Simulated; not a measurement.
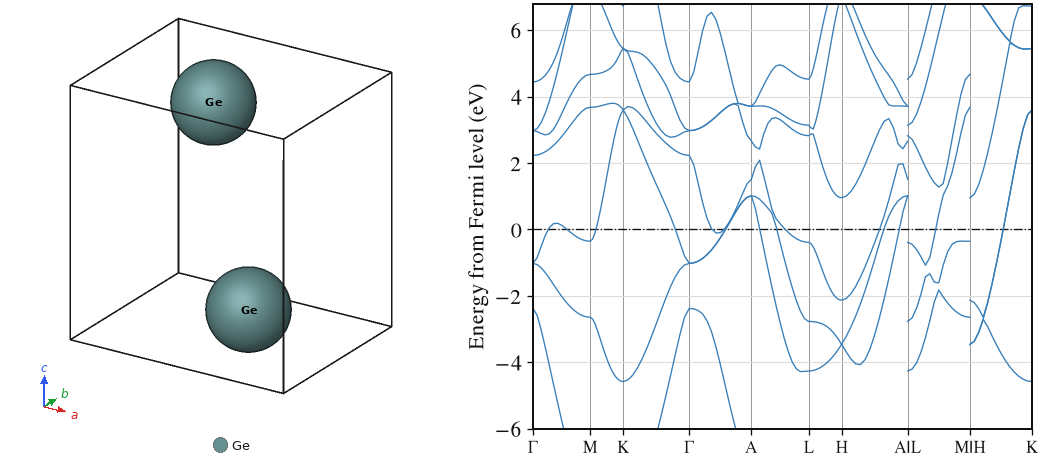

Band structure, beside the structure. Energies are counted from the Fermi level.

Calculation on Ge, space group P-3m1 (No. 164), 2 atoms in the cell; a = 4.02 Å, b = 4.02 Å, c = 3.20 Å, α = 90.00°, β = 90.00°, γ = 120.00°.

Level of theory: DFT PBE, scalar-relativistic, plane waves, PAW, no spin polarisation, 18×18×18 k mesh, 420 eV cutoff, Gaussian smearing of 0.1 eV.

Question: Does this material conduct, going by its bands?

Answer: A metal: 3 bands cross the Fermi level along this path.

Question: On which lines of the path do bands cross the Fermi level?

Answer: Bands cross the Fermi level on Γ–M, M–K, K–Γ, Γ–A, A–L, H–A, L–M and H–K, and not on L–H.

The structure is an invented one, so it need not be a known or stable phase.

Cost: the PBE single point behind this (2 atoms in its input) took 80 s (wall time) on one thread of Arm Neoverse V1, with a peak memory of 0.81 GiB. The host was shared with other jobs. The program was a development build.
